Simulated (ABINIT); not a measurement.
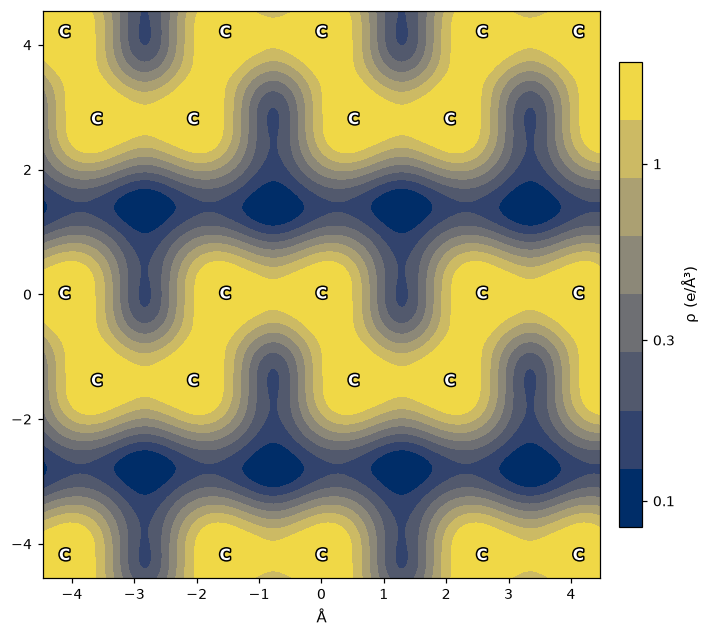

Figure 1: C. Valence pseudo-density on the (110) plane of the conventional cell.

Space group P6₃/mmc; computed pressure about 44 GPa in this cell.

These are results of ABINIT, Kohn-Sham DFT of a periodic cell, PBE, JTH PAW PBE v2.0, not measurements.

The density is the valence pseudo-density of a PAW calculation; it isn't the true density close to the nuclei.

Input

```
# Pseudopotentials
pp_dirpath "./"
pseudos "C.GGA_PBE-JTH.xml"

# Structure
acell 3*1.0 Angstrom
rprim
     2.4212160000     0.0000000000     0.0000000000
    -1.2106080000     2.0968345641     0.0000000000
     0.0000000000     0.0000000000     4.1186000000
ntypat 1
znucl 6
natom 4
typat 1 1 1 1
xcart
     2.2877175645     1.3208143515     7.2965868908
    -0.0000000002     2.6416287033     3.4050738824
     2.2877175645     1.3208143515     4.3779521345
    -0.0000000002     2.6416287033     0.4864391261
chkprim 0
chksymtnons 0
tolsym 1.0e-6

# Plane-wave basis
ecut 19.0
pawecutdg 38.0
pawxcdev 0
pawovlp 30

# k points
kptopt 1
ngkpt 12 12 7
nshiftk 1
shiftk 0.0 0.0 0.0

# Exchange and correlation
ixc 11

# Bands and occupations
nband 12
occopt 3
tsmear 0.05 eV

# SCF cycle
nstep 100
tolvrs 1.0e-9

# Output
iomode 3
prtwf 0
prteig 0
prtebands 0
enunit 1
prtden 1
prtvha 1
prtvclmb 1
prtpot 1
```

Launched as:

```sh
abinit run.abi > log 2>&1
```

Below, planes, directions and counts refer to the conventional cell (a = 2.42 Å, b = 2.42 Å, c = 4.12 Å, α = 90.00°, β = 90.00°, γ = 120.00°).

Read the bonding off the picture.

Answer.
- The section cuts through C sites.
- C–C (1.49 Å): the density is about 1.8 e/Å³ at the midpoint.
- C–C (1.54 Å): the density is about 1.6 e/Å³ at the midpoint.
- Between the atoms the lowest density in this plane is 0.08 e/Å³.

Metal or insulator at this level of theory?

Answer. It is gapped, with a Kohn–Sham gap of 3.0 eV on the k-point mesh (the band edges may lie off the mesh, which would make the gap smaller).

A run of the PBE single point behind this (4 atoms in its input) took 11 s of wall time on one thread of Arm Neoverse V2. The host was shared with other jobs, which can slow a run.
